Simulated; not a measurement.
Single-point calculation, with input and output: CH6AlF3Si

- system: CH6AlF3Si
- method: RKS PBE0-D4/def2-TZVPP

The geometry is the product side of a reaction. The geometry comes from this level: PBE0-D4/def2-TZVP.

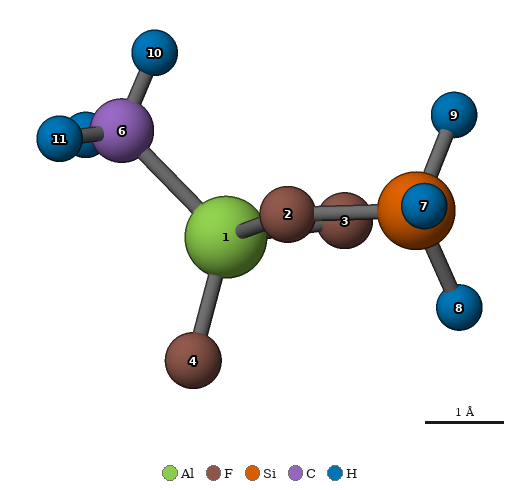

Fig. 1: The structure as given in the input (ball-and-stick view, seen at a tilt; atoms are numbered from 1 in the order of the input). Sticks mark near contacts.

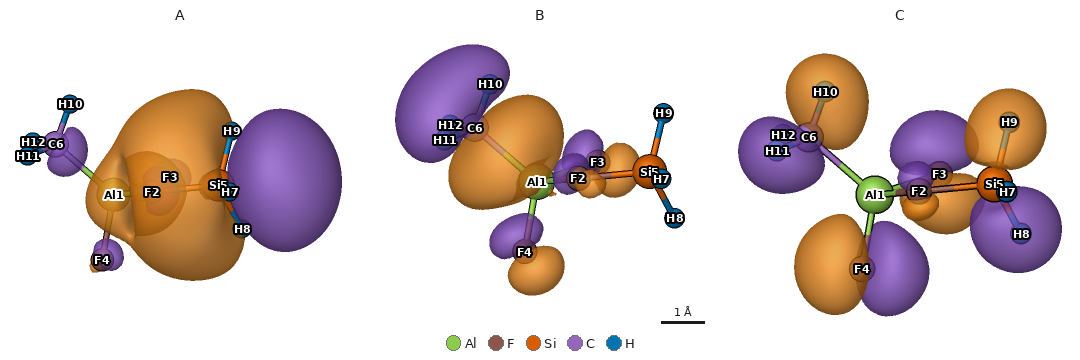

Fig. 2: Three frontier orbitals at ±0.06 Å⁻³ᐟ² (orange and purple are the two phases). C is the HOMO−1 (−10.50 eV). By Hirshfeld shares it lies mainly on F4 (40 %), F3 (25 %) and C6 (10 %). B is the HOMO (−8.54 eV). It lies mainly on C6 (50 %) and Al1 (20 %). A is the LUMO (−1.04 eV). Its weight (Hirshfeld) is mainly on Si5 (60 %) and F2 (10 %). The HOMO–LUMO gap is 7.50 eV between the orbital energies.

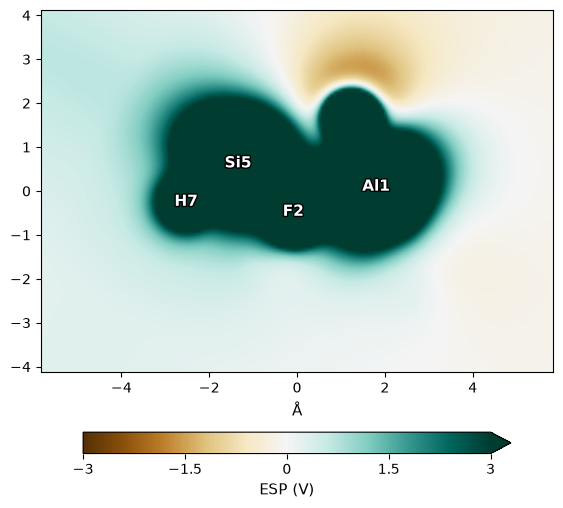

Fig. 3: Electrostatic potential on the plane of atoms Al1, F2 and Si5.

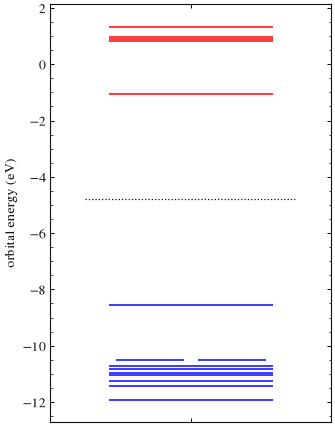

Fig. 4: Orbital energies near the frontier; the dotted line parts filled from empty levels, and levels within 0.02 eV of each other stand side by side. Highest filled −8.54 eV, lowest empty −1.04 eV, 7.50 eV apart.

The input and output of the run follow.

### The input
```yaml
crystal:
  periodic: [false, false, false]
  atoms:
    - {symbol: Al, position_ang: [-0.839013, -0.459233, -0.470098]}
    - {symbol: F, position_ang: [0.529681, -0.289868, 0.941969]}
    - {symbol: F, position_ang: [0.407471, -0.514449, -1.589285]}
    - {symbol: F, position_ang: [-1.420185, -1.952364, -0.055850]}
    - {symbol: Si, position_ang: [2.154462, -0.522221, 0.628151]}
    - {symbol: C, position_ang: [-1.941748, 1.119721, -0.329639]}
    - {symbol: H, position_ang: [2.739532, -0.467989, 1.984022]}
    - {symbol: H, position_ang: [2.298097, -1.850181, 0.012695]}
    - {symbol: H, position_ang: [2.597743, 0.605601, -0.206761]}
    - {symbol: H, position_ang: [-1.355172, 2.036594, -0.431896]}
    - {symbol: H, position_ang: [-2.465312, 1.158824, 0.629352]}
    - {symbol: H, position_ang: [-2.705554, 1.135667, -1.112557]}
basis:
  gaussian: {orbitals: def2-TZVPP}
hamiltonian: {xc: pbe0, dispersion: d4}
output: {orbitals: {seedname: orbitals}}
```

Command:
```bash
dft run in.yaml --threads 8 --pin off --events-out ev --progress --plain --max-ram 19148MiB
```

### Output
```
Functional definition: PBE0
  name "PBE0"
  cite "Adamo & Barone, J. Chem. Phys. 110, 6158 (1999) doi:10.1063/1.478522"
  cite "Perdew, Burke & Ernzerhof, Phys. Rev. Lett. 77, 3865 (1996) doi:10.1103/PhysRevLett.77.3865"
  parent pbe
  parameter a = 0.25
  parameter kappa = 0.804
  parameter beta = 0.06672455060314922
  exchange = (1 - a)*pbe_x(kappa = kappa, mu = beta*pi^2/3) + a*exact_x
  correlation = pbe_c(beta = beta)
1593 factors; their error is unknown
mean field evaluation 1: about -23745.9634 eV, gradient 7.3e1 eV
mean field evaluation 2: about -23739.6650 eV, gradient 9.6e1 eV
mean field evaluation 4: about -23755.2556 eV, gradient 3.8e0 eV
mean field evaluation 8: about -23755.2858 eV, gradient 3.1e-2 eV
mean field evaluation 16: about -23755.3366 eV, gradient 1.8e-5 eV
mean field -23755.33661134 eV, -872.9925185211 hartree, gradient 1.8e-5 eV, S^2 0.000000; 0 other end points of the search recorded, 0 dependent functions left out
reference -23755.33665140 eV, -872.9925199936 hartree; 33, 33 occupied and 259, 259 virtual orbitals, 1593 factors
Total energy: -23755.53526377 eV, -872.9998188636 hartree
```

### Results in brief

```json
{"quantity": "outcome", "value": "converged"}
{"quantity": "total energy", "value": "−23755.5353 eV"}
{"quantity": "mean-field energy", "value": "−23755.3367 eV"}
{"quantity": "dispersion energy", "value": "−0.1986 eV"}
{"quantity": "SCF solution under orbital rotations", "value": "stable"}
{"quantity": "HOMO", "value": "−8.54 eV"}
{"quantity": "LUMO", "value": "−1.04 eV"}
{"quantity": "hardware", "value": "8 threads of Arm Neoverse V1, 23 GiB of memory available, shared host"}
{"quantity": "wall time", "value": "2.7 s (CPU time 19 s)"}
{"quantity": "peak memory", "value": "0.9 GiB"}
```
